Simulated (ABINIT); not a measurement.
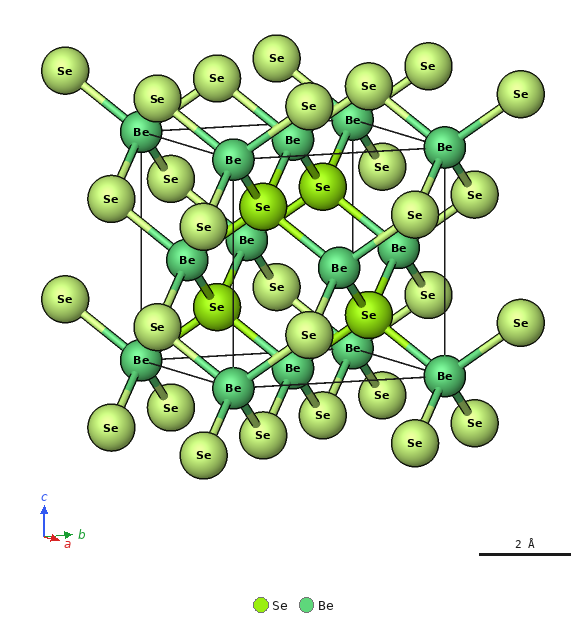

**Figure 1.** The input geometry (ball-and-stick view of the cell 4 times as large as that of the calculation, set on its symmetry axes, seen slightly off an axis; neighbours outside the cell are drawn fainter). An atom can appear more than once, as a periodic image. Near neighbours in the periodic cell (some may lie outside the picture): Se has 4 Be at 2.20 Å; Be has 4 Se at 2.20 Å.

# Run report: BeSe, dielectric calculation (part 1 of 2)

BeSe (F-43m, 2 atoms in the cell), computed with Kohn-Sham DFT of a periodic cell, PBE, PseudoDojo NC SR PBE v0.4.1 standard, no spin polarisation (ABINIT 10.8.3).

The structure derives from an entry of the Crystallography Open Database.

### Input file
```
# Datasets
ndtset 3

# Pseudopotentials
pp_dirpath "./"
pseudos "Se.upf, Be.upf"

# Structure
acell 3.5850313806 3.5850313806 3.5850313806 Angstrom
rprim
     0.0000000000     0.7071067812     0.7071067812
     0.7071067812     0.0000000000     0.7071067812
     0.7071067812     0.7071067812     0.0000000000
ntypat 2
znucl 34 4
natom 2
typat 1 2
xred
            3/4            3/4            3/4
            0.0            0.0            0.0

# Plane-wave basis
ecut 40.0

# k points
ngkpt 4 4 4
nshiftk 4
shiftk
     0.5000000000     0.5000000000     0.5000000000
     0.5000000000     0.0000000000     0.0000000000
     0.0000000000     0.5000000000     0.0000000000
     0.0000000000     0.0000000000     0.5000000000

# Exchange and correlation
ixc 11

# Bands and occupations
nband 10
occopt 1

# SCF cycle
nstep 80
diemac 6.0

# Output
prteig 0
prtebands 0
prtwf 0
prtden 0
prtpot 0

# Dataset 1: ground state
kptopt1 1
tolvrs1 1.0e-15
prtwf1 1

# Dataset 2: derivatives of the wave functions by k
iscf2 -3
rfelfd2 2
rfdir2 1 1 1
getwfk2 1
kptopt2 2
nqpt2 1
qpt2 0.0 0.0 0.0
tolwfr2 1.0e-18
prtwf2 1

# Dataset 3: response at q = 0 to electric field
rfelfd3 3
rfdir3 1 1 1
getwfk3 1
getddk3 2
kptopt3 2
nqpt3 1
qpt3 0.0 0.0 0.0
tolvrs3 1.0e-9
```

### File mrgddb.in
```
merged_DDB
BeSe
2
runo_DS1_DDB
runo_DS3_DDB
```

### File anaddb.abi
```
ddb_filepath "merged_DDB"
output_file "anaddb.abo"
outdata_prefix "ana"
asr 1
chneut 1
dipdip 1
dieflag 2
enunit 0
```

Command:
```bash
mpirun --bind-to none -np 4 abinit run.abi > log 2>&1
mrgddb < mrgddb.in > mrgddb.log 2>&1
anaddb anaddb.abi > anaddb.log 2>&1
```

### Log
```
.Version 10.8.3 of ABINIT
 DATASET    1 : space group F-4 3 m (#216); Bravais cF (face-center cubic)
================================================================================
 Values of the parameters that define the memory need for DATASET  1.
     intxc =       0    ionmov =       0      iscf =       7    lmnmax =       6
     lnmax =       6     mgfft =      40  mpssoang =       3    mqgrid =    3001
     natom =       2  nloc_mem =       1    nspden =       1   nspinor =       1
    nsppol =       1      nsym =      24    n1xccc =    2501    ntypat =       2
    occopt =       1   xclevel =       2
       mpw =        2691          nfft =       64000          nkpt =          10
================================================================================
================================================================================

 DATASET    2 : space group F-4 3 m (#216); Bravais cF (face-center cubic)
================================================================================
 Values of the parameters that define the memory need for DATASET  2 (RF).
     intxc =       0      iscf =      -3    lmnmax =       6     lnmax =       6
     mgfft =      40  mpssoang =       3    mqgrid =    3001     natom =       2
  nloc_mem =       1    nspden =       1   nspinor =       1    nsppol =       1
      nsym =      24    n1xccc =    2501    ntypat =       2    occopt =       1
   xclevel =       2
      nfft =       64000          nkpt =         128
================================================================================
================================================================================

 DATASET    3 : space group F-4 3 m (#216); Bravais cF (face-center cubic)
================================================================================
 Values of the parameters that define the memory need for DATASET  3 (RF).
     intxc =       0      iscf =       7    lmnmax =       6     lnmax =       6
     mgfft =      40  mpssoang =       3    mqgrid =    3001     natom =       2
  nloc_mem =       1    nspden =       1   nspinor =       1    nsppol =       1
      nsym =      24    n1xccc =    2501    ntypat =       2    occopt =       1
   xclevel =       2
      nfft =       64000          nkpt =         128
================================================================================
================================================================================

--------------------------------------------------------------------------------
------------- Echo of variables that govern the present computation ------------
--------------------------------------------------------------------------------
 -outvars: echo values of preprocessed input variables --------
            acell      6.7747274621E+00  6.7747274621E+00  6.7747274621E+00 Bohr
              amu      7.89600000E+01  9.01218200E+00
           diemac      6.00000000E+00
             ecut      4.00000000E+01 Hartree
           getddk1          0
           getddk2          0
           getddk3          2
           getwfk1          0
           getwfk2          1
           getwfk3          1
             iscf1          7
             iscf2         -3
             iscf3          7
              ixc          11
           jdtset        1    2    3
                       outvar_i_n : Printing only first  50 k-points.
           kptopt1          1
           kptopt2          2
           kptopt3          2
         kptrlatt        4   -4    4     -4    4    4     -4   -4    4
          kptrlen      3.83236458E+01
            natom           2
            nband1         10
            nband2         10
            nband3         10
           ndtset           3
            ngfft          40      40      40
             nkpt1         10
             nkpt2        128
             nkpt3        128
             nqpt1          0
             nqpt2          1
             nqpt3          1
            nstep          80
             nsym          24
           ntypat           2
        optdriver1          0
        optdriver2          1
        optdriver3          1
           prtden           0
        prtebands           0
           prteig           0
            prtwf1          1
            prtwf2          1
            prtwf3          0
           rfelfd1          0
           rfelfd2          2
           rfelfd3          3
            rprim      0.0000000000E+00  7.0710678120E-01  7.0710678120E-01
                       7.0710678120E-01  0.0000000000E+00  7.0710678120E-01
                       7.0710678120E-01  7.0710678120E-01  0.0000000000E+00
           shiftk      5.00000000E-01  5.00000000E-01  5.00000000E-01
          spgroup         216
           tolvrs1     1.00000000E-15
           tolvrs2     0.00000000E+00
           tolvrs3     1.00000000E-09
           tolwfr1     0.00000000E+00
           tolwfr2     1.00000000E-18
           tolwfr3     0.00000000E+00
            typat      1  2
                       outvars : Printing only first  50 k-points.
           xangst      3.8025000001E+00  3.8025000001E+00  3.8025000001E+00
                       0.0000000000E+00  0.0000000000E+00  0.0000000000E+00
            xcart      7.1856835939E+00  7.1856835939E+00  7.1856835939E+00
                       0.0000000000E+00  0.0000000000E+00  0.0000000000E+00
             xred      7.5000000000E-01  7.5000000000E-01  7.5000000000E-01
                       0.0000000000E+00  0.0000000000E+00  0.0000000000E+00
            znucl       34.00000    4.00000

================================================================================

 chkinp: Checking input parameters for consistency, jdtset=   1.

 chkinp: Checking input parameters for consistency, jdtset=   2.

 chkinp: Checking input parameters for consistency, jdtset=   3.

================================================================================
== DATASET  1 ==================================================================

--- !DatasetInfo
iteration_state: {dtset: 1, }
dimensions: {natom: 2, nkpt: 10, mband: 10, nsppol: 1, nspinor: 1, nspden: 1, mpw: 2691, }
cutoff_energies: {ecut:  40.0, pawecutdg:  -1.0, }
electrons: {nelect:   2.00000000E+01, charge:   0.00000000E+00, occopt:   1.00000000E+00, tsmear:   1.00000000E-02, }
meta: {optdriver: 0, ionmov: 0, optcell: 0, iscf: 7, paral_kgb: 0, }
...

 Exchange-correlation functional for the present dataset will be:
  GGA: Perdew-Burke-Ernzerhof functional - ixc=11
  J.P.Perdew, K.Burke, M.Ernzerhof, PRL 77, 3865 (1996)

 Real(R)+Recip(G) space primitive vectors, cartesian coordinates (Bohr,Bohr^-1):
 R(1)=  0.0000000  4.7904557  4.7904557  G(1)= -0.1043742  0.1043742  0.1043742
 R(2)=  4.7904557  0.0000000  4.7904557  G(2)=  0.1043742 -0.1043742  0.1043742
 R(3)=  4.7904557  4.7904557  0.0000000  G(3)=  0.1043742  0.1043742 -0.1043742
 Unit cell volume ucvol=  2.1986722E+02 bohr^3
 Angles (23,13,12)=  6.00000000E+01  6.00000000E+01  6.00000000E+01 degrees

 getcut: wavevector=  0.0000  0.0000  0.0000  ngfft=  40  40  40
         ecut(hartree)=     40.000   => boxcut(ratio)=   2.07383

--- Pseudopotential description ------------------------------------------------
- pspini: atom type   1  psp file is ./Se.upf
  34.00000  16.00000  171031                  znucl, zion, pspdat
12 -101130 2 -1 1214                          pspcod,pspxc,lmax,lloc,mmax
     nproj     2     2     2

- pspini: atom type   2  psp file is ./Be.upf
   4.00000   4.00000  171031                  znucl, zion, pspdat
12 -101130 1 -1 1358                          pspcod,pspxc,lmax,lloc,mmax
     nproj     2     2     0

   6.52621923E+02                                ecore*ucvol(ha*bohr**3)
--------------------------------------------------------------------------------

================================================================================

--- !BeginCycle
iteration_state: {dtset: 1, }
solver: {iscf: 7, nstep: 80, nline: 4, wfoptalg: 0, }
tolerances: {tolvrs: 1.00E-15, }
...

     iter   Etot(hartree)      deltaE(h)  residm     vres2
 ETOT  1  -133.06906943818    -1.331E+02 2.136E+00 2.102E+02
 ETOT  2  -135.18945926269    -2.120E+00 1.047E-03 4.428E+02
 ETOT  3  -135.23769010668    -4.823E-02 1.809E-04 7.944E+01
 ETOT  4  -135.24731179617    -9.622E-03 3.783E-05 8.305E+00
 ETOT  5  -135.24840429345    -1.092E-03 1.190E-05 8.415E-02
 ETOT  6  -135.24841474882    -1.046E-05 1.302E-07 6.258E-03
 ETOT  7  -135.24841534058    -5.918E-07 1.425E-09 1.478E-03
 ETOT  8  -135.24841554030    -1.997E-07 1.434E-09 6.999E-06
 ETOT  9  -135.24841554120    -9.026E-10 2.292E-11 9.639E-07
 ETOT 10  -135.24841554133    -1.334E-10 9.086E-13 6.378E-10
 ETOT 11  -135.24841554133     7.674E-13 1.222E-15 1.293E-11
 ETOT 12  -135.24841554133    -2.530E-12 5.957E-18 5.506E-13
 ETOT 13  -135.24841554133     3.126E-12 1.308E-19 1.386E-14
 ETOT 14  -135.24841554133    -1.450E-12 1.701E-20 2.403E-16

 At SCF step   14       vres2   =  2.40E-16 < tolvrs=  1.00E-15 =>converged.

 Cartesian components of stress tensor (hartree/bohr^3)
  sigma(1 1)= -1.76559885E-04  sigma(3 2)=  0.00000000E+00
  sigma(2 2)= -1.76559885E-04  sigma(3 1)=  0.00000000E+00
  sigma(3 3)= -1.76559885E-04  sigma(2 1)=  0.00000000E+00

--- !ResultsGS
iteration_state: {dtset: 1, }
comment   : Summary of ground state results
lattice_vectors:
- [  0.0000000,   4.7904557,   4.7904557, ]
- [  4.7904557,   0.0000000,   4.7904557, ]
- [  4.7904557,   4.7904557,   0.0000000, ]
lattice_lengths: [   6.77473,    6.77473,    6.77473, ]
lattice_angles: [ 60.000,  60.000,  60.000, ] # degrees, (23, 13, 12)
lattice_volume:   2.1986722E+02
convergence: {deltae: -1.450E-12, res2:  2.403E-16, residm:  1.701E-20, diffor: null, }
etotal    :  -1.35248416E+02
entropy   :   0.00000000E+00
fermie    :   1.42164598E-01
cartesian_stress_tensor: # hartree/bohr^3
- [ -1.76559885E-04,   0.00000000E+00,   0.00000000E+00, ]
- [  0.00000000E+00,  -1.76559885E-04,   0.00000000E+00, ]
- [  0.00000000E+00,   0.00000000E+00,  -1.76559885E-04, ]
pressure_GPa:   5.1946E+00
xred      :
- [  7.5000E-01,   7.5000E-01,   7.5000E-01, Se]
- [  0.0000E+00,   0.0000E+00,   0.0000E+00, Be]
cartesian_forces: # hartree/bohr
- [ -0.00000000E+00,  -0.00000000E+00,  -0.00000000E+00, ]
- [ -0.00000000E+00,  -0.00000000E+00,  -0.00000000E+00, ]
force_length_stats: {min:   0.00000000E+00, max:   0.00000000E+00, mean:   0.00000000E+00, }
...

 Integrated electronic density in atomic spheres:
 ------------------------------------------------
 Atom  Sphere_radius  Integrated_density
    1        2.00000         13.38082746
    2        2.00000          3.16756464
================================================================================

 ----iterations are completed or convergence reached----

 Mean square residual over all n,k,spin=   27.990E-22; max=  17.008E-21
 reduced coordinates (array xred) for    2 atoms
       0.750000000000      0.750000000000      0.750000000000
       0.000000000000      0.000000000000      0.000000000000
 rms dE/dt=  0.0000E+00; max dE/dt=  0.0000E+00; dE/dt below (all hartree)
    1       0.000000000000      0.000000000000      0.000000000000
    2       0.000000000000      0.000000000000      0.000000000000

 cartesian coordinates (angstrom) at end:
    1      3.80250000005559     3.80250000005559     3.80250000005559
    2      0.00000000000000     0.00000000000000     0.00000000000000

 cartesian forces (hartree/bohr) at end:
    1     -0.00000000000000    -0.00000000000000    -0.00000000000000
    2     -0.00000000000000    -0.00000000000000    -0.00000000000000
 frms,max,avg= 0.0000000E+00 0.0000000E+00   0.000E+00  0.000E+00  0.000E+00 h/b

 cartesian forces (eV/Angstrom) at end:
    1     -0.00000000000000    -0.00000000000000    -0.00000000000000
    2     -0.00000000000000    -0.00000000000000    -0.00000000000000
 frms,max,avg= 0.0000000E+00 0.0000000E+00   0.000E+00  0.000E+00  0.000E+00 e/A
 length scales=  6.774727462119  6.774727462119  6.774727462119 bohr
              =  3.585031380600  3.585031380600  3.585031380600 angstroms
 Fermi (or HOMO) energy (hartree) =   0.14216   Average Vxc (hartree)=  -0.37764
 Eigenvalues (hartree) for nkpt=  10  k points:
 kpt#   1, nband= 10, wtk=  0.09375, kpt= -0.1250 -0.2500  0.0000 (reduced coord)
  -3.50864   -1.57107   -1.57105   -1.57105   -1.57079   -1.57078   -0.34627    0.04430
   0.10768    0.11496
 prteigrs : prtvol=0 or 1, do not print more k-points.

--- !EnergyTerms
iteration_state     : {dtset: 1, }
comment             : Components of total free energy in Hartree
kinetic             :  8.70948558974889E+01
hartree             :  3.81709250716572E+01
xc                  : -2.66865615580574E+01
Ewald energy        : -7.04385117308510E+01
psp_core            :  2.96825474156092E+00
local_psp           : -1.04454845866162E+02
non_local_psp       : -6.19025320969697E+01
total_energy        : -1.35248415541333E+02
total_energy_eV     : -3.68029687445215E+03
band_energy         : -2.31188212612214E+01
...

 Cartesian components of stress tensor (hartree/bohr^3)
  sigma(1 1)= -1.76559885E-04  sigma(3 2)=  0.00000000E+00
  sigma(2 2)= -1.76559885E-04  sigma(3 1)=  0.00000000E+00
  sigma(3 3)= -1.76559885E-04  sigma(2 1)=  0.00000000E+00

-Cartesian components of stress tensor (GPa)         [Pressure=  5.1946E+00 GPa]
- sigma(1 1)= -5.19457115E+00  sigma(3 2)=  0.00000000E+00
- sigma(2 2)= -5.19457115E+00  sigma(3 1)=  0.00000000E+00
- sigma(3 3)= -5.19457115E+00  sigma(2 1)=  0.00000000E+00

================================================================================
== DATASET  2 ==================================================================

--- !DatasetInfo
iteration_state: {dtset: 2, }
dimensions: {natom: 2, nkpt: 128, mband: 10, nsppol: 1, nspinor: 1, nspden: 1, mpw: 2691, }
cutoff_energies: {ecut:  40.0, pawecutdg:  -1.0, }
electrons: {nelect:   2.00000000E+01, charge:   0.00000000E+00, occopt:   1.00000000E+00, tsmear:   1.00000000E-02, }
meta: {optdriver: 1, rfelfd: 2, }
...

 mkfilename : getwfk/=0, take file _WFK from output of DATASET   1.

 Exchange-correlation functional for the present dataset will be:
  GGA: Perdew-Burke-Ernzerhof functional - ixc=11
  J.P.Perdew, K.Burke, M.Ernzerhof, PRL 77, 3865 (1996)
```
